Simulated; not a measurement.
## MnNi3: single-point calculation

System: MnNi3 (4 atoms in the cell).
Method: DFT PBEsol, scalar-relativistic, plane waves, PAW, spin-polarised.

The structure derives from an entry of the Crystallography Open Database. Figures and captions count atoms from 1; the log counts them from 0 in places.

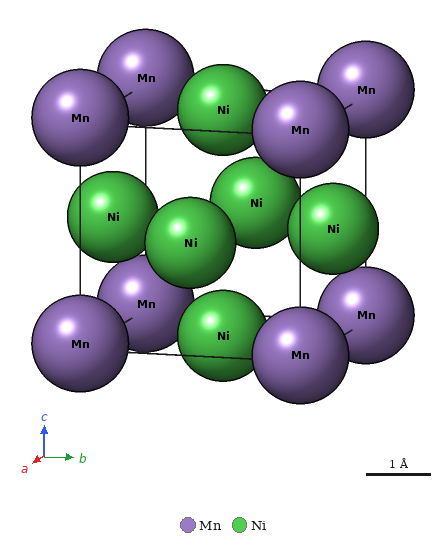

**Figure 1.** The structure (spheres-only view of the cell of the calculation, seen slightly off an axis).

**Input file**
```yaml
crystal:
  lattice:
    - [3.593, 0.0, 0.0]
    - [0.0, 3.593, 0.0]
    - [0.0, 0.0, 3.593]
  atoms:
    - { symbol: Mn, position: [0.0, 0.0, 0.0278318954], spin: 3.19 }
    - { symbol: Ni, position: [0.0, 0.5, 0.5], spin: 0.58 }
    - { symbol: Ni, position: [0.5, 0.0, 0.5], spin: 0.58 }
    - { symbol: Ni, position: [0.5, 0.5, 0.0], spin: 0.58 }
magnetization:
  spin_polarized: true
basis:
  ecutwfc: 500
  fft_grid_basis: typed
kpoints:
  mp_grid: { grid: [10, 10, 10] }
hamiltonian:
  xc: pbesol
  pseudopotentials: { kind: paw }
scf:
  occupations: { method: gaussian, width: 0.05 }
output:
  forces: true
  stress: true
  eigenvalues: true
  bader: true
  write_density: true
  volumetric_format: npy
  populations: true
```

Hardware: 2 threads of Intel Xeon @ 2.50GHz (Skylake/Cascade Lake), 189 GiB of memory available, shared host.

Launch command:
```bash
dft run input.yaml --threads 2 --pin off --max-ram 4096MiB --backend cpu --events-out ev --progress --plain --runs-dir out
```

**The program's output**
```
Engine: dft, x86_64-unknown-linux-gnu
Pseudopotentials: kind: paw
Pseudopotential: Mn, paw, valence charge 15, recommended cutoff 420 eV (normal), Mn.paw
Pseudopotential: Ni, paw, valence charge 18, recommended cutoff 420 eV (normal), Ni.paw
Functional definition: PBEsol
  exchange = pbesol_x
  correlation = pbesol_c
Crystal: 4 atoms, lattice volume = 46.384 Å³
Basis set: ecut = 500 eV, 1189 PW (Γ), exchange–correlation on 54×54×54 points (8 copies of the dense FFT grid, shifted against one another)
Bands: 45, of which v1, the nominal top of the filled ones, is band 35 counted from 1 (34 counted from 0)
Symmetry: 8 space group operations
Space group: P4mm (ITA 99), of the structure as read, at distance tolerance 3.6e-5 Å
Magnetic group: BNS 99.163 (UNI 823), of the structure as read, at distance tolerance 3.6e-5 Å
k-points: 126 of 1000 (time reversal used)
Non-local potential: Mn, projectors of the file, l = 0: 3, l = 1: 2, l = 2: 3, l = 3: 1
Non-local potential: Ni, projectors of the file, l = 0: 3, l = 1: 2, l = 2: 3, l = 3: 1
PAW form: soft (Blöchl's): semilocal exchange-correlation on the pseudo side does not see the compensation charge
PAW frozen core: Mn, regenerated for the run's functional, and the local potential with it (the file was generated under x = pbe(κ = 0.804, μ = 0.2195149727645171), c = pbe(β = 0.06672455060314922))
PAW frozen core: Ni, regenerated for the run's functional, and the local potential with it (the file was generated under x = pbe(κ = 0.804, μ = 0.2195149727645171), c = pbe(β = 0.06672455060314922))
PAW one-centre angular grid: Mn, 590 points (default); XC on 64 Gauss nodes
PAW one-centre angular grid: Ni, 590 points (default); XC on 64 Gauss nodes
Initial density: superposition of atomic densities (chi_scale 0.1, normalization cell)
Starting moments: Σ|m| = 4.93 μB on 4 of 4 sites
Initial wavefunctions: pseudopotential atomic-orbital guess
Functional: x = pbesol(κ = 0.804, μ = 0.12345679012345678), c = pbesol(β = 0.046)
SCF iter   1: F=—  HF=-21282.164312 eV  |F-HF|=—  |Δ(HF+E_count)|=         —  Δρ=7.31e-2 (↑5.32e-2 ↓7.31e-2)  dr2=3.58e0  dr2_m=4.83e-1  M=4.572 μB ∫|m|=4.750 μB  β_m=0.30  ethr=3.10e-3  ⟨swp⟩=5.3  Hψ=37049  notcnv=0  defer=129
Mixer restart at iter 1: flushing history
preconditioner: auto → Kerker (q_TF=auto, 2.915 Å⁻¹)  [metal: Δε(μ)=0.001 eV  Ē_g=7.877 eV  σ=0.050 eV  W_gap=0.01  n_scr=18 (ndim 8)  ℏωp=33.2 eV  f_vac=0.000  D(μ)=5.57/eV (n_scr^D=80)]
spin=Collinear: Kerker preconditioning applied to the charge; magnetization (m = ρ↑ − ρ↓) channel mixes plain (no charge-response kernel on spin).
SCF iter   2: F=—  HF=-21280.915302 eV  |F-HF|=—  |Δ(HF+E_count)|=    1.25e0  Δρ=2.74e-2 (↑2.29e-2 ↓2.74e-2)  dr2=3.44e-1  dr2_m=1.61e-1  M=4.801 μB ∫|m|=5.030 μB  β_m=0.32  ethr=3.10e-3  ⟨swp⟩=2.9  Hψ=19625  notcnv=0  defer=961
SCF iter   3: F=—  HF=-21281.957023 eV  |F-HF|=—  |Δ(HF+E_count)|=    1.04e0  Δρ=2.61e-2 (↑2.61e-2 ↓2.04e-2)  dr2=1.36e-1  dr2_m=1.69e-1  M=4.952 μB ∫|m|=5.207 μB  β_m=0.42  ethr=4.98e-4  ⟨swp⟩=3.3  Hψ=17440  notcnv=0  defer=955
SCF iter   4: F=—  HF=-21283.165812 eV  |F-HF|=—  |Δ(HF+E_count)|=    1.21e0  Δρ=2.19e-2 (↑2.04e-2 ↓2.19e-2)  dr2=4.37e-1  dr2_m=3.52e-2  M=4.901 μB ∫|m|=5.201 μB  β_m=0.54  ethr=1.97e-4  ⟨swp⟩=3.0  Hψ=20013  notcnv=0  defer=949
SCF iter   5: F=—  HF=-21283.787638 eV  |F-HF|=—  |Δ(HF+E_count)|=   6.22e-1  Δρ=1.07e-2 (↑1.04e-2 ↓1.07e-2)  dr2=1.08e-1  dr2_m=1.45e-2  M=4.922 μB ∫|m|=5.285 μB  β_m=0.72  ethr=1.97e-4  ⟨swp⟩=3.0  Hψ=22522  notcnv=0  defer=945
SCF iter   6: F=—  HF=-21283.828237 eV  |F-HF|=—  |Δ(HF+E_count)|=   4.06e-2  Δρ=3.88e-3 (↑3.88e-3 ↓2.46e-3)  dr2=1.12e-2  dr2_m=1.55e-3  M=4.889 μB ∫|m|=5.270 μB  β_m=0.75  ethr=1.57e-4  ⟨swp⟩=2.4  Hψ=15804  notcnv=0  defer=945
SCF iter   7: F=—  HF=-21283.836815 eV  |F-HF|=—  |Δ(HF+E_count)|=   8.58e-3  Δρ=2.01e-3 (↑1.22e-3 ↓2.01e-3)  dr2=2.01e-3  dr2_m=3.99e-4  M=4.898 μB ∫|m|=5.290 μB  β_m=0.88  ethr=1.62e-5  ⟨swp⟩=2.0  Hψ=17830  notcnv=0  defer=945
SCF iter   8: F=—  HF=-21283.837391 eV  |F-HF|=—  |Δ(HF+E_count)|=   5.76e-4  Δρ=1.73e-3 (↑1.46e-3 ↓1.73e-3)  dr2=2.94e-3  dr2_m=3.24e-5  M=4.899 μB ∫|m|=5.293 μB  β_m=0.64  ethr=2.91e-6  ⟨swp⟩=2.2  Hψ=20406  notcnv=0  defer=945
SCF iter   9: F=—  HF=-21283.836855 eV  |F-HF|=—  |Δ(HF+E_count)|=   5.36e-4  Δρ=4.22e-4 (↑3.25e-4 ↓4.22e-4)  dr2=1.64e-4  dr2_m=4.61e-6  M=4.897 μB ∫|m|=5.291 μB  β_m=0.76  ethr=2.91e-6  ⟨swp⟩=2.0  Hψ=17338  notcnv=0  defer=945
SCF iter  10: F=—  HF=-21283.836937 eV  |F-HF|=—  |Δ(HF+E_count)|=   8.23e-5  Δρ=1.88e-4 (↑1.88e-4 ↓8.91e-5)  dr2=1.44e-5  dr2_m=4.03e-6  M=4.894 μB ∫|m|=5.289 μB  β_m=0.88  ethr=2.38e-7  ⟨swp⟩=2.0  Hψ=16556  notcnv=0  defer=945
SCF iter  11: F=—  HF=-21283.836941 eV  |F-HF|=—  |Δ(HF+E_count)|=   3.79e-6  Δρ=1.31e-4 (↑1.03e-4 ↓1.31e-4)  dr2=1.49e-5  dr2_m=1.05e-6  M=4.894 μB ∫|m|=5.289 μB  β_m=0.74  ethr=2.08e-8  ⟨swp⟩=2.0  Hψ=19102  notcnv=0  defer=945
SCF iter  12: F=—  HF=-21283.836939 eV  |F-HF|=—  |Δ(HF+E_count)|=   2.09e-6  Δρ=3.81e-5 (↑3.81e-5 ↓1.06e-5)  dr2=7.07e-7  dr2_m=1.10e-7  M=4.894 μB ∫|m|=5.289 μB  β_m=0.69  ethr=2.08e-8  ⟨swp⟩=2.0  Hψ=15620  notcnv=0  defer=945
SCF iter  13: F=—  HF=-21283.836939 eV  |F-HF|=—  |Δ(HF+E_count)|=   9.85e-8  Δρ=1.09e-5 (↑5.30e-6 ↓1.09e-5)  dr2=6.87e-8  dr2_m=7.00e-9  M=4.894 μB ∫|m|=5.290 μB  β_m=0.85  ethr=1.02e-9  ⟨swp⟩=2.0  Hψ=17235  notcnv=0  defer=945
SCF iter  14: F=—  HF=-21283.836939 eV  |F-HF|=—  |Δ(HF+E_count)|=   5.10e-8  Δρ=1.13e-5 (↑5.97e-6 ↓1.13e-5)  dr2=1.07e-7  dr2_m=3.70e-9  M=4.894 μB ∫|m|=5.290 μB  β_m=0.84  ethr=9.95e-11  ⟨swp⟩=2.0  Hψ=16866  notcnv=0  defer=945
SCF iter  15: F=-21283.836939 eV  HF=-21283.836939 eV  |F-HF|=3.90e-8  |Δ(HF+E_count)|=   5.64e-9  Δρ=6.68e-6 (↑4.02e-6 ↓6.68e-6)  dr2=4.15e-8  dr2_m=2.34e-9  M=4.894 μB ∫|m|=5.290 μB  ethr=9.95e-11  ⟨swp⟩=8.1  Hψ=52044  notcnv=0
SCF 1 converged in 15 iterations: F = -21283.836939 eV  dr2 = 4.15e-8
  greatest PAW one-centre occupation: 1.002 electrons in one spin orbital (limit 2), on the Mn atom at site 0 (counted from 0), in its partial waves of l = 1
```

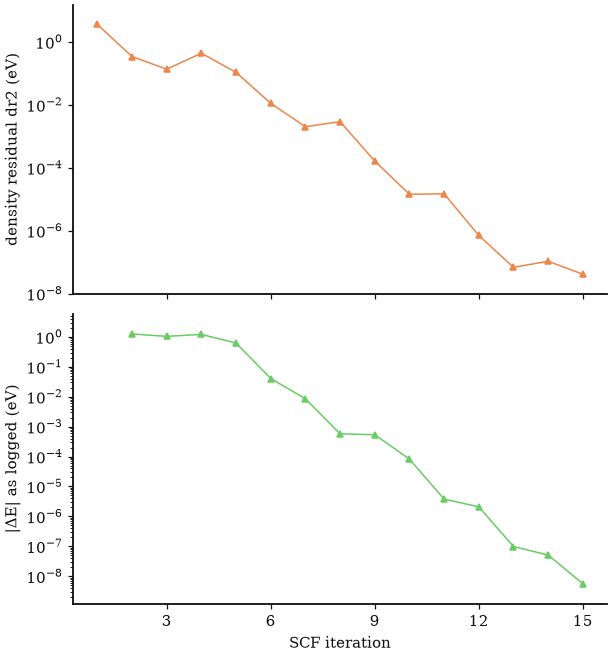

**Figure 2.** Convergence of the self-consistent field: density residual dr2 and size of the energy change against the SCF iteration. The residual comes down, with one marked jump up, by a factor of about 3, at step 4.

```
SCF converged after 15 iterations
Magnetization: 4.8943 μB (36.9471 up, 32.0529 down)
Absolute magnetization: 5.2917 μB (∫|ρ↑−ρ↓|, with the PAW one-centre terms)
Spin contamination: 0.1573 ħ² per cell (⟨S²⟩ above its minimum at these occupations)
Per-site moments (μB) at R_I (Å): [(3.1525369090764737, 1.0192610819136123), (0.5829364802601626, 1.0192610819136123), (0.5829364802601621, 1.0192610819136123), (0.5780585211440273, 1.048011799231347)]
Free energy (F): -21283.836939 eV
Harris-Foulkes:  -21283.836939 eV  (|F-HF|=3.90e-8)
Internal energy: -21283.831095 eV  (E = F + TS)
E sigma→0 (E₀):  -21283.834017 eV
Entropy (-TS):   -0.005844 eV (-1.461 meV/atom)
Fermi energy:    17.061611 eV
--- Per-component energies (eV) ---
  E_band       = -1099.662315
  E_kinetic    = 1149.518531
  E_local      = -12351.075460  (includes V_loc(G=0)·N_el)
  E_nonlocal   = 2154.869735
  E_hartree    = 5144.346576
  E_xc         = -365.286772
  E_vxc        = -471.708749  (∫ρ·V_xc dr)
  E_paw        = -6056.468963  (= ΣΔE_a)
  E_vpaw       = -1869.951546  (= ΣTr[D̂ρ^β])
  E_aug_tail   = 0.000632  (compensation charges beyond the density's cutoff)
  E_ewald      = -10960.496891
  E_core_change = 0.761517  (= ΣΔE_core)
  E_smearing   = -0.005844  (= −TS)
  E_closure    = -0.000000  (closes the sum)
  Σ components = -21283.836939   (vs F -21283.836939, Δ=0.00e0)
--- Forces (eV/Å), atoms counted from 1 ---
  atom   1  Mn     0.00000000     0.00000000    -0.75040007
  atom   2  Ni    -0.00000000     0.00000000     0.34839030
  atom   3  Ni    -0.00000000     0.00000000     0.34839030
  atom   4  Ni     0.00000000     0.00000000     0.05364249
  max |Σ_I F_I| component: 2.30e-5 eV/Å
--- Stress (GPa, compression-positive) ---
      -12.376515       0.000000       0.000000
        0.000000     -12.376515       0.000000
        0.000000       0.000000     -12.363821
  P = ⅓ Tr σ = -12.3723 GPa (-123.723 kbar)
--- Band table (eV; the first three rows and the last of 252) ---
  k-point 0 ↑: bands = ["-86.0624", "-86.0399", "-86.0311", "-63.1457", "-46.6339", "-46.6339", "-46.6311", "-46.5652", "-46.5635", "-46.5635", "-46.5145", "-46.5145", "-46.5115", "-32.0081", "-32.0064", "-32.0064", "8.3946", "12.3518", "12.3631", "12.9093", "13.0659", "13.0767", "13.0767", "14.8694", "14.8694", "14.8920", "15.9759", "15.9958", "16.4811", "16.6343", "16.6429", "16.6429", "16.8174", "16.8581", "17.1827", "17.1829", "17.1829", "19.4383", "19.4383", "19.5022", "25.9450", "25.9804", "26.4628", "30.7918", "30.7918"]
  k-point 1 ↑: bands = ["-86.0619", "-86.0398", "-86.0316", "-63.1457", "-46.6324", "-46.6324", "-46.6283", "-46.5653", "-46.5635", "-46.5635", "-46.5159", "-46.5159", "-46.5145", "-32.0089", "-32.0065", "-32.0065", "8.5210", "12.3879", "12.4289", "12.9533", "13.1062", "13.1209", "13.1209", "14.8438", "14.9056", "14.9056", "15.9502", "15.9917", "16.4393", "16.4536", "16.4536", "16.6344", "16.7569", "16.8232", "16.9870", "16.9870", "17.1827", "18.8835", "19.8594", "19.8594", "26.0090", "26.2556", "27.0094", "30.3984", "30.4297"]
  k-point 2 ↑: bands = ["-86.0607", "-86.0398", "-86.0328", "-63.1456", "-46.6284", "-46.6284", "-46.6204", "-46.5656", "-46.5635", "-46.5635", "-46.5228", "-46.5199", "-46.5199", "-32.0109", "-32.0066", "-32.0066", "8.8946", "12.4478", "12.6132", "13.0855", "13.2238", "13.2538", "13.2538", "14.7056", "15.0125", "15.0125", "15.8177", "15.9291", "15.9291", "16.0353", "16.3112", "16.5736", "16.6346", "16.6971", "16.6971", "16.7349", "17.1827", "17.6411", "20.7961", "20.7961", "26.1010", "26.3766", "28.8697", "29.1770", "29.1770"]
  k-point 125 ↓: bands = ["-85.2909", "-85.2909", "-85.2807", "-59.6375", "-45.9125", "-45.9048", "-45.9023", "-45.9023", "-45.8082", "-45.7977", "-45.7977", "-45.7527", "-45.7482", "-28.5746", "-28.5736", "-28.5736", "13.0314", "13.0365", "13.0365", "13.2251", "15.4617", "15.4617", "15.4727", "15.7203", "15.7203", "15.7321", "15.9676", "16.0061", "16.7024", "17.0058", "17.0058", "17.0153", "17.2949", "17.2949", "17.2989", "18.6785", "18.6785", "18.6969", "19.3593", "19.3904", "23.7070", "23.7086", "23.7086", "24.3073", "37.9730"]
--- Löwdin populations: 4 sites ---
  site symbol       q [e]    m [muB]
     0     Mn     14.7389     3.3983
     1     Ni     17.7920     0.5438
     2     Ni     17.7920     0.5438
     3     Ni     17.7921     0.5431
  spilling = 0.012826 (of n_electrons = 69.000000)
--- Bader charges: 4 sites ---
  site symbol  charge [e]  shift [e]    m [muB]
     0     Mn      0.5628     0.0003     3.2828
     1     Ni     -0.1880     0.0001     0.5373
     2     Ni     -0.1880     0.0001     0.5373
     3     Ni     -0.1868     0.0001     0.5369
  estimated error of the sums over rays = 3.5e-4 e
```

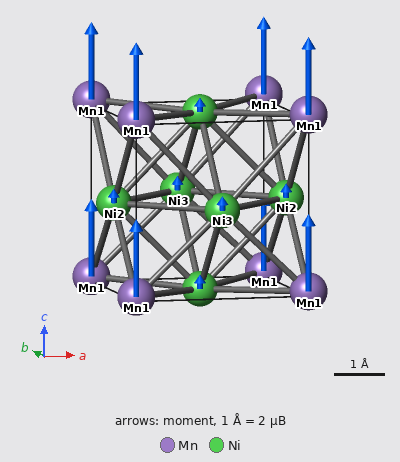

**Figure 3.** Magnetic moments of the sites as blue arrows (ball-and-stick view of the cell of the calculation, seen slightly off an axis; atoms are numbered from 1 in the order of the input); small moments hardly show. The run is collinear, so the axis drawn is arbitrary. Site moments: Mn1 (3.15 μB); all 3 Ni atoms (0.58 μB). They are counted near the atoms and needn't add up to the moment of the cell.

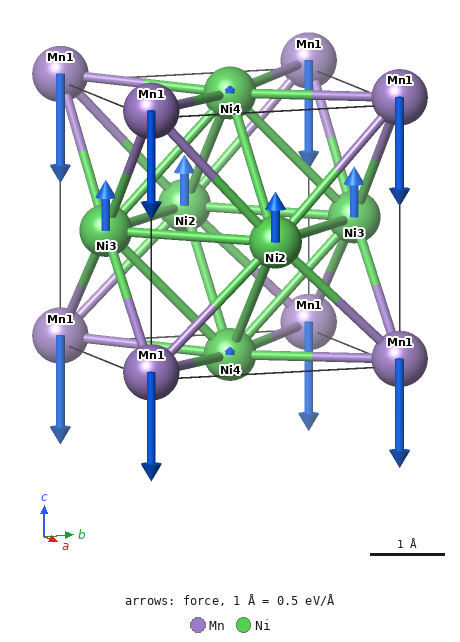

**Figure 4.** Forces on the atoms as blue arrows (ball-and-stick view of the cell of the calculation, seen slightly off an axis; atoms are numbered from 1 in the order of the input). The largest act on Mn1 (0.75 eV/Å); Ni2, Ni3 (0.35 eV/Å). The geometry is not a stationary point of this energy.

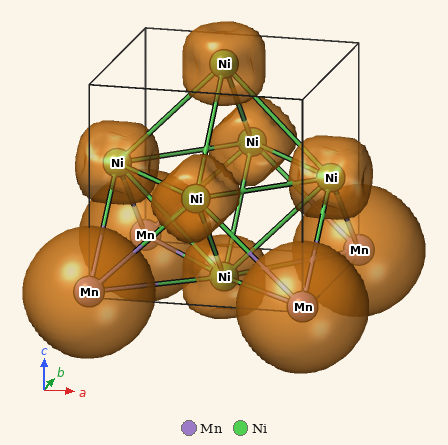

**Figure 5.** Isosurface of the magnetisation density (up minus down) at +0.08 e/Å³ (orange), seen slightly off an axis. Sticks mark near contacts. The outline is the cell set on symmetry axes. The cell of the calculation (4 atoms) carries 4.9 μB net. Core electrons are frozen (PAW), so the fields are smoothed inside the atomic spheres.

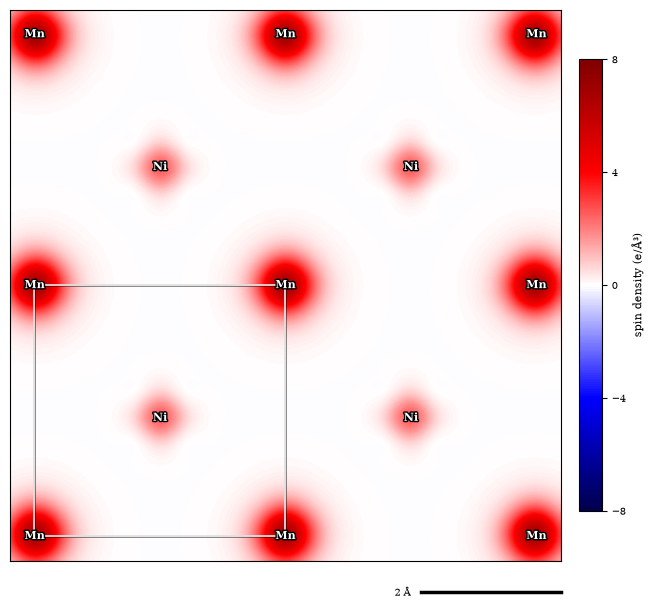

**Figure 6.** Spin density (up minus down) on the (010) plane of the conventional cell. The section cuts through Mn and Ni sites. The cell of the calculation (4 atoms) carries 4.9 μB net.

**Summary**

| quantity | value |
| --- | --- |
| outcome | converged |
| space group (tolerance 0.01 Å) | P4mm (99) |
| electrons treated | 69 |
| free energy | −21283.8369 eV |
| Fermi energy | 17.062 eV |
| gap on the k-point mesh | none (metallic) |
| net moment of the cell | 4.89 μB |
| integrated absolute moment | 5.29 μB |
| pressure | −12.37 GPa |
| largest force (length of the vector) | 0.750 eV/Å |
| wall time | 2.8 min (CPU time 5.3 min) |
| peak memory | 0.74 GiB |

The cell is under a tension of 12.4 GPa at this level, so it is not at its equilibrium volume.
